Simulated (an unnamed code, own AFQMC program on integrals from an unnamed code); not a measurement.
# CHN (singlet): quantum Monte Carlo beside coupled cluster at distance N1–C2 = 1.638 Å, cc-pVDZ, part 2 of 2

unnamed code, Gaussian basis, and an in-house AFQMC program on its integrals; all values are calculated; cc-pVDZ, frozen cores.

### Step 13. CCSD(T) on UHF

in.yaml reads:

```yaml
crystal:
  periodic: [false, false, false]
  atoms:
    - {symbol: N, position_ang: [0.000000, 0.000000, 0.213670]}
    - {symbol: C, position_ang: [0.000000, 0.000000, -1.424330]}
    - {symbol: H, position_ang: [0.000000, 0.000000, 1.210659]}
basis:
  gaussian: {orbitals: cc-pVDZ}
magnetization: {spin_polarized: true, initial_magnetization: 0}
correlation: {method: ccsd_t, electrons: outside_noble_gas, hamiltonian_folder: ham}
```

Launch:

```
$ dft run in.yaml --threads 1 --pin off --events-out ev --progress --plain --max-ram 1382MiB
```

The log of the run (excerpt; [...] marks lines left out):

```text
Functional definition: HF
  name "HF"
  cite "Fock, Z. Phys. 61, 126 (1930) doi:10.1007/BF01340294"
  parent pbe
[...]
317 factors; integrals over basis functions are off by at most 1.1e-3 eV
[...]
mean field -2522.42244412 eV, -92.6973150620 hartree, gradient 1.2e-6 eV, S^2 1.469007; 12 other end points of the search recorded, 0 dependent functions left out
determinant -2522.42244412 eV, -92.6973150620 hartree, with singles and doubles -2529.98888983 eV, -92.9753768131 hartree
determinant -2521.28413170 eV, -92.6554828521 hartree, with singles and doubles -2530.11219590 eV, -92.9799082277 hartree
determinant -2520.33220669 eV, -92.6205002532 hartree, with singles and doubles -2527.14852910 eV, -92.8709954816 hartree
determinant -2522.42244412 eV, -92.6973150620 hartree, with singles and doubles -2530.13824835 eV, -92.9808656375 hartree
determinant -2521.28413170 eV, -92.6554828521 hartree, with singles and doubles -2530.22180012 eV, -92.9839361086 hartree
determinant -2520.52154985 eV, -92.6274584861 hartree, with singles and doubles -2530.04641880 eV, -92.9774909640 hartree
2 core orbitals not correlated: weight in the atoms' cores, before any rotation towards them, 1.000 or more for the frozen orbitals, at most 0.000 for the correlated occupied ones
reference -2522.42244412 eV, -92.6973150620 hartree; 5, 5 occupied and 26, 26 virtual orbitals, 317 factors
second order -5.75022382 eV of doubles, -0.00000000 eV of singles
cycle   1  -7.71580480 eV  change   -5.7e-7 eV  update   2.3e-6
perturbative correction -0.50700089 eV, -0.0186319392 hartree
WARN: the results are in doubt because among natural orbitals full CI differs from the method by -0.173 eV
Total energy: -2530.64524981 eV, -92.9994975977 hartree
In doubt: among natural orbitals full CI differs from the method by -0.173 eV
```

Run time: 2.3 s. Hardware: 1 thread of Intel Xeon Platinum 8488C (Sapphire Rapids), shared host.

From the report: ⟨S²⟩ of the determinant 1.469 (pure singlet: 0.00); correlation -8.2228 eV; T1 0.130; largest double amplitude 0.17. The determinant is far from a pure spin state, so its energy mixes those of several spin states (harmless only where they are near-degenerate, as at dissociation). The program marks this result as in doubt; its last lines say why.

This run also writes the integrals to the folder ham.

### Step 14. CCSDT(Q) on UHF

in.yaml: that of step 13 with these lines changed.

```diff
@@ -9,2 +9,2 @@
 magnetization: {spin_polarized: true, initial_magnetization: 0}
-correlation: {method: ccsd_t, electrons: outside_noble_gas, hamiltonian_folder: ham}
+correlation: {method: ccsdt_q, electrons: outside_noble_gas}
```

Same command.

The log of the run (excerpt; [...] marks lines left out):

```text
Functional definition: HF
  name "HF"
  cite "Fock, Z. Phys. 61, 126 (1930) doi:10.1007/BF01340294"
  parent pbe
[...]
576 factors; integrals over basis functions are off by at most 1.7e-7 eV
[...]
mean field -2522.42246697 eV, -92.6973159020 hartree, gradient 1.3e-6 eV, S^2 1.469003; 12 other end points of the search recorded, 0 dependent functions left out
determinant -2522.42246697 eV, -92.6973159020 hartree, with singles and doubles -2529.98892453 eV, -92.9753780886 hartree
determinant -2521.28416351 eV, -92.6554840213 hartree, with singles and doubles -2530.11222961 eV, -92.9799094664 hartree
determinant -2520.33223614 eV, -92.6205013354 hartree, with singles and doubles -2527.14856688 eV, -92.8709968700 hartree
determinant -2522.42246697 eV, -92.6973159020 hartree, with singles and doubles -2530.13828238 eV, -92.9808668881 hartree
determinant -2521.28416351 eV, -92.6554840213 hartree, with singles and doubles -2530.22183788 eV, -92.9839374961 hartree
determinant -2520.52158324 eV, -92.6274597131 hartree, with singles and doubles -2530.04645257 eV, -92.9774922049 hartree
2 core orbitals not correlated: weight in the atoms' cores, before any rotation towards them, 1.000 or more for the frozen orbitals, at most 0.000 for the correlated occupied ones
reference -2522.42246697 eV, -92.6973159020 hartree; 5, 5 occupied and 26, 26 virtual orbitals, 576 factors
second order -5.75023987 eV of doubles, -0.00000000 eV of singles
cycle   1  -6.29327686 eV  change   -5.4e-1 eV  update   1.4e-1
[...]
cycle  28  -8.45041944 eV  change    1.1e-6 eV  update   1.8e-7
perturbative correction -0.16970145 eV, -0.0062364133 hartree
Total energy: -2531.04258786 eV, -93.0140995016 hartree
```

Wall time 9.5 s (1 thread of Intel Xeon Platinum 8488C (Sapphire Rapids), shared host).

From the report: ⟨S²⟩ of the determinant 1.469 (pure singlet: 0.00); correlation -8.6201 eV; T1 0.159; largest double amplitude 0.25. The determinant is far from a pure spin state, so its energy mixes those of several spin states (harmless only where they are near-degenerate, as at dissociation).

### Step 15. Phaseless AFQMC, CISD trial on UHF

It reads the integrals that the CCSD(T) run on this determinant wrote.

Launch:

```
$ afqmc ham --method phaseless --trial cisd --walkers 60 --populations 1 --least-time 40 --time-step 0.005 --steps-per-block 50 --equilibration-blocks 40 --max-blocks 300 --target-error 0.00076 --factor-cut 1e-05 --start spin_pure --seed 2132 --release-times 0.24,0.51,0.99,1.62,2.4 --release-step 0.03 --release-every 4 --taylor-order 6
```

The log of the run:

```text
orbitals 31  electrons 5 5  factors 222 of 317
reference energy -92.69731506 Eh
CCSD correlation -0.28355005 Eh in 17 cycles, weight of the determinant in the CISD state 0.5877
energy of the start -92.873107 Eh
 block  time / (1/Eh)  mean weight  energy / Eh
     1     0.250  1.0011  -92.918143
     2     0.500  1.0044  -92.948986
     3     0.750  0.9999  -92.986108
     4     1.000  1.0010  -92.992121
     5     1.250  1.0015  -92.991451
     6     1.500  0.9994  -92.999315
     7     1.750  1.0024  -92.992123
     8     2.000  0.9997  -93.004051
     9     2.250  1.0005  -93.003410
    10     2.500  1.0022  -93.008882
    17     4.250  0.9976  -93.017093
    25     6.250  1.0000  -93.029285
    33     8.250  0.9983  -93.001794
    41    10.250  0.9973  -93.021811
    49    12.250  1.0024  -92.967641
    57    14.250  1.0013  -92.979053
    65    16.250  0.9987  -93.027393
    73    18.250  1.0014  -92.997845
    81    20.250  0.9987  -92.999740
    89    22.250  0.9986  -93.051069
    97    24.250  0.9995  -93.003763
   105    26.250  1.0005  -92.992040
   113    28.250  1.0015  -93.018975
   121    30.250  0.9971  -93.030576
   129    32.250  1.0005  -93.008599
   137    34.250  0.9990  -93.033880
   145    36.250  0.9984  -92.985580
   153    38.250  0.9987  -93.011922
   161    40.250  1.0010  -92.981962
   169    42.250  1.0008  -92.993969
   177    44.250  0.9989  -93.003209
   185    46.250  1.0016  -93.003369
   193    48.250  1.0009  -92.989014
   201    50.250  1.0006  -93.002887
   209    52.250  0.9993  -92.998238
   217    54.250  0.9981  -92.995865
   225    56.250  0.9992  -92.993887
   233    58.250  0.9999  -93.056286
   241    60.250  0.9992  -93.003601
   249    62.250  0.9997  -93.002089
   257    64.250  0.9954  -92.983220
   265    66.250  0.9992  -92.997633
   273    68.250  1.0007  -92.993244
   281    70.250  1.0004  -92.997574
   289    72.250  0.9979  -92.997643
   297    74.250  0.9960  -93.003274
   305    76.250  0.9961  -93.006902
   313    78.250  0.9968  -93.042395
   321    80.250  1.0013  -93.028266
   329    82.250  1.0000  -93.053697
   337    84.250  0.9988  -93.007929
blocks merged  error / Eh  count
     1  0.001074  300
     2  0.001335  150
     4  0.001567  75
     8  0.001685  37
    16  0.001982  18
    32  0.001800  9
released: time / (1/Eh)  energy / Eh  error  mean overlap
  0.24  -93.009063  0.001867  0.9967
  0.51  -93.012683  0.001816  0.9946
  0.99  -93.009498  0.002334  0.9808
  1.62  -93.008494  0.002781  0.9928
  2.40  -93.007915  0.004043  1.0123
energy -93.005928 +/- 0.001982 Eh
```

Energy -2530.8202 ± 0.0539 eV. Caveats: constraint bias not in the error; error above the target; large difference.

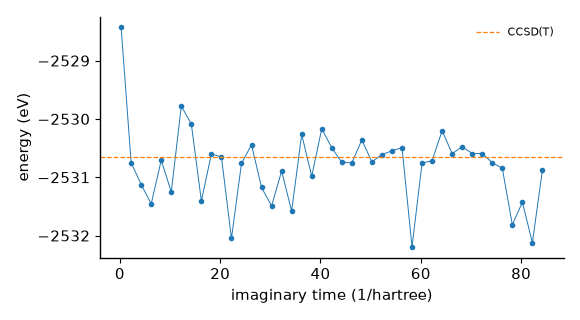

Block energies along the walk.

### Step 16. Phaseless AFQMC, CISD trial on UHF (settings varied)

It reads the integrals that the CCSD(T) run on this determinant wrote.

Launch:

```
$ afqmc ham --method phaseless --trial cisd --walkers 20 --populations 1 --least-time 40 --time-step 0.005 --steps-per-block 25 --equilibration-blocks 48 --max-blocks 320 --target-error 0.00152 --factor-cut 1e-05 --start determinant --seed 2795 --taylor-order 6
```

The log of the run:

```text
orbitals 31  electrons 5 5  factors 222 of 317
reference energy -92.69731506 Eh
CCSD correlation -0.28355005 Eh in 17 cycles, weight of the determinant in the CISD state 0.5877
energy of the start -92.980865 Eh
 block  time / (1/Eh)  mean weight  energy / Eh
     1     0.125  0.9998  -92.977667
     2     0.250  0.9976  -92.977533
     3     0.375  1.0039  -92.976029
     4     0.500  0.9966  -92.979261
     5     0.625  0.9975  -92.979023
     6     0.750  0.9973  -92.980040
     7     0.875  0.9996  -92.980655
     8     1.000  1.0019  -92.980479
     9     1.125  0.9991  -92.978678
    10     1.250  0.9984  -92.978401
    19     2.375  1.0026  -93.000277
    28     3.500  1.0065  -93.023948
    37     4.625  1.0010  -92.996551
    46     5.750  1.0065  -93.098257
    55     6.875  1.0010  -92.998992
    64     8.000  0.9993  -92.975379
    73     9.125  0.9990  -93.003594
    82    10.250  0.9990  -92.989860
    91    11.375  1.0024  -92.998089
   100    12.500  0.9987  -92.985858
   109    13.625  1.0018  -92.981239
   118    14.750  1.0041  -93.025428
   127    15.875  1.0032  -92.993882
   136    17.000  1.0018  -93.011596
   145    18.125  0.9967  -93.015572
   154    19.250  0.9987  -93.013903
   163    20.375  0.9993  -92.994842
   172    21.500  0.9979  -93.074435
   181    22.625  0.9943  -93.017721
   190    23.750  1.0015  -93.079410
   199    24.875  1.0050  -93.030059
   208    26.000  1.0010  -93.002678
   217    27.125  1.0008  -92.968031
   226    28.250  1.0039  -92.992409
   235    29.375  1.0017  -92.977888
   244    30.500  1.0019  -93.027546
   253    31.625  1.0016  -92.993534
   262    32.750  0.9981  -92.971642
   271    33.875  1.0001  -92.964902
   280    35.000  0.9969  -92.972900
   289    36.125  0.9991  -92.991117
   298    37.250  0.9998  -93.019639
   307    38.375  0.9950  -93.013258
   316    39.500  1.0023  -92.992297
   325    40.625  1.0017  -92.981307
   334    41.750  1.0014  -93.056143
   343    42.875  0.9993  -93.008661
   352    44.000  0.9993  -92.997476
   361    45.125  0.9995  -92.982133
blocks merged  error / Eh  count
     1  0.001610  320
     2  0.002138  160
     4  0.002705  80
     8  0.003330  40
    16  0.003783  20
    32  0.004571  10
energy -93.007859 +/- 0.003783 Eh
```

Energy -2530.8728 ± 0.1029 eV. Caveats: constraint bias not in the error; error above the target; large difference. The error still grows with block length (0.0906 to 0.1244 eV), so the bar may be too small.

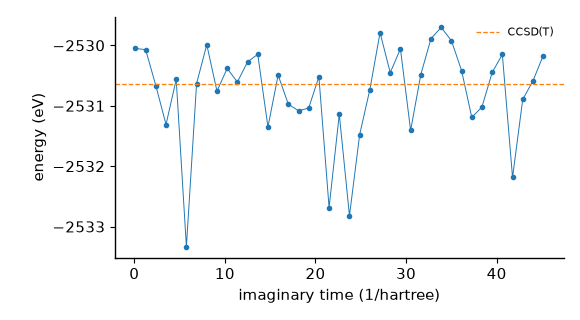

Block energies along the walk.

### Step 17. Phaseless AFQMC, CISD trial on UHF (settings varied)

It reads the integrals that the CCSD(T) run on this determinant wrote.

Launch:

```
$ afqmc ham --method phaseless --trial cisd --walkers 40 --populations 1 --least-time 40 --time-step 0.01 --steps-per-block 10 --equilibration-blocks 100 --max-blocks 600 --target-error 0.00152 --factor-cut 1e-05 --start determinant --seed 7603 --release-times 0.2,0.4 --release-step 0.02 --release-every 10 --taylor-order 4
```

The log of the run:

```text
orbitals 31  electrons 5 5  factors 222 of 317
reference energy -92.69731506 Eh
CCSD correlation -0.28355005 Eh in 17 cycles, weight of the determinant in the CISD state 0.5877
energy of the start -92.980865 Eh
 block  time / (1/Eh)  mean weight  energy / Eh
     1     0.100  0.9963  -92.978208
     2     0.200  1.0074  -92.977821
     3     0.300  0.9979  -92.977107
     4     0.400  0.9969  -92.977941
     5     0.500  1.0030  -92.981310
     6     0.600  0.9982  -92.984826
     7     0.700  1.0049  -92.981773
     8     0.800  1.0002  -92.983446
     9     0.900  0.9997  -92.984850
    10     1.000  1.0007  -92.985262
    18     1.800  1.0034  -92.986527
    35     3.500  0.9998  -92.994746
    52     5.200  0.9962  -92.991596
    69     6.900  0.9987  -92.966420
    86     8.600  1.0036  -93.025692
   103    10.300  0.9990  -93.024277
   120    12.000  1.0048  -93.028124
   137    13.700  0.9965  -92.987193
   154    15.400  1.0031  -93.003845
   171    17.100  0.9966  -93.000744
   188    18.800  0.9978  -92.994696
   205    20.500  0.9914  -92.961482
   222    22.200  0.9974  -92.969655
   239    23.900  0.9970  -93.022643
   256    25.600  1.0050  -92.996971
   273    27.300  1.0029  -93.018494
   290    29.000  0.9951  -93.028712
   307    30.700  1.0034  -93.008016
   324    32.400  0.9979  -93.001517
   341    34.100  0.9991  -93.003148
   358    35.800  1.0050  -93.004983
   375    37.500  0.9995  -93.011621
   392    39.200  0.9988  -93.011841
   409    40.900  0.9982  -93.014586
   426    42.600  0.9954  -93.003086
   443    44.300  0.9945  -93.030835
   460    46.000  1.0000  -92.967700
   477    47.700  0.9978  -93.029995
   494    49.400  1.0038  -92.981236
   511    51.100  0.9956  -93.044538
   528    52.800  1.0043  -92.991511
   545    54.500  0.9956  -92.990158
   562    56.200  0.9937  -92.979602
   579    57.900  1.0061  -93.013133
   596    59.600  0.9973  -93.004423
   613    61.300  0.9994  -92.985792
   630    63.000  1.0006  -92.988979
   647    64.700  0.9920  -93.005364
   664    66.400  0.9986  -92.996915
   681    68.100  1.0038  -93.004259
   698    69.800  1.0013  -92.979794
blocks merged  error / Eh  count
     1  0.000833  600
     2  0.001100  300
     4  0.001437  150
     8  0.001820  75
    16  0.001855  37
    32  0.002084  18
    64  0.002469  9
released: time / (1/Eh)  energy / Eh  error  mean overlap
  0.20  -93.005119  0.002483  1.0164
  0.40  -93.005240  0.002477  1.0254
energy -93.005664 +/- 0.002084 Eh
```

Energy -2530.8131 ± 0.0567 eV. Caveats: constraint bias not in the error; large difference.

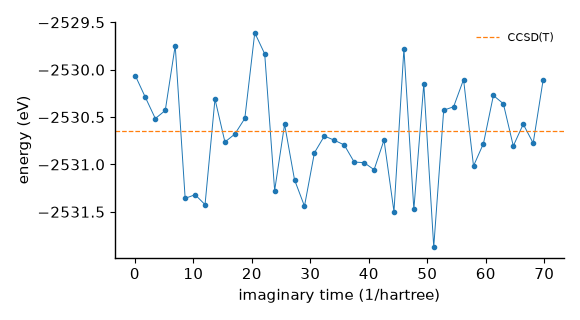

Block energies along the walk.

### Step 18. All levels side by side

On the RHF determinant, counted from CCSDT(Q) (a yardstick, not exact):

| level | energy (eV) | from CCSDT(Q) (kJ/mol) | statistical error (kJ/mol) |
| --- | --- | --- | --- |
| HF | -2520.5215 | +1013.1 |  |
| MP2 | -2530.5459 | +45.9 |  |
| CCSD | -2530.0383 | +94.9 |  |
| CCSD(T) | -2530.9345 | +8.4 |  |
| CCSDT(Q) | -2531.0216 | 0.0 |  |
| Phaseless AFQMC, CISD trial, step 0.005, 20 walkers | -2530.8398 | +17.5 | 8.7 |
| Phaseless AFQMC, CISD trial, step 0.01, 40 walkers | -2531.0177 | +0.4 | 7.9 |

On the UHF determinant, counted from CCSDT(Q) (a yardstick, not exact):

| level | energy (eV) | from CCSDT(Q) (kJ/mol) | statistical error (kJ/mol) |
| --- | --- | --- | --- |
| HF | -2522.4224 | +831.7 |  |
| MP2 | -2528.1727 | +276.9 |  |
| CCSD | -2530.1382 | +87.3 |  |
| CCSD(T) | -2530.6452 | +38.3 |  |
| CCSDT(Q) | -2531.0426 | 0.0 |  |
| Phaseless AFQMC, CISD trial, step 0.005, 60 walkers | -2530.8202 | +21.5 | 5.2 |
| Phaseless AFQMC, CISD trial, step 0.005, 20 walkers | -2530.8728 | +16.4 | 9.9 |
| Phaseless AFQMC, CISD trial, step 0.01, 40 walkers | -2530.8131 | +22.1 | 5.5 |

The functionals' totals stand on their own zeros and serve differences with other points: PBE -2534.159 eV; r2SCAN -2535.472 eV; PBE0 -2533.599 eV; B3LYP -2536.858 eV; wB97M-V -2535.795 eV; B2PLYP -2534.182 eV.

### Step 19. Outcome

The summary covers parts 1 to 2.

```
                                        quantity               value
                    CCSD(T) on RHF from CCSDT(Q)         +8.4 kJ/mol
                    CCSD(T) on UHF from CCSDT(Q)        +38.3 kJ/mol
Phaseless AFQMC, CISD trial on UHF from CCSDT(Q)  +21.5 ± 5.2 kJ/mol
```

What this shows: On UHF the phaseless walk with the CISD trial lies +21.5 kJ/mol from CCSDT(Q), 4 times its error bar. Error bars are statistical and leave out the constraint, the time step and what remains of the start.
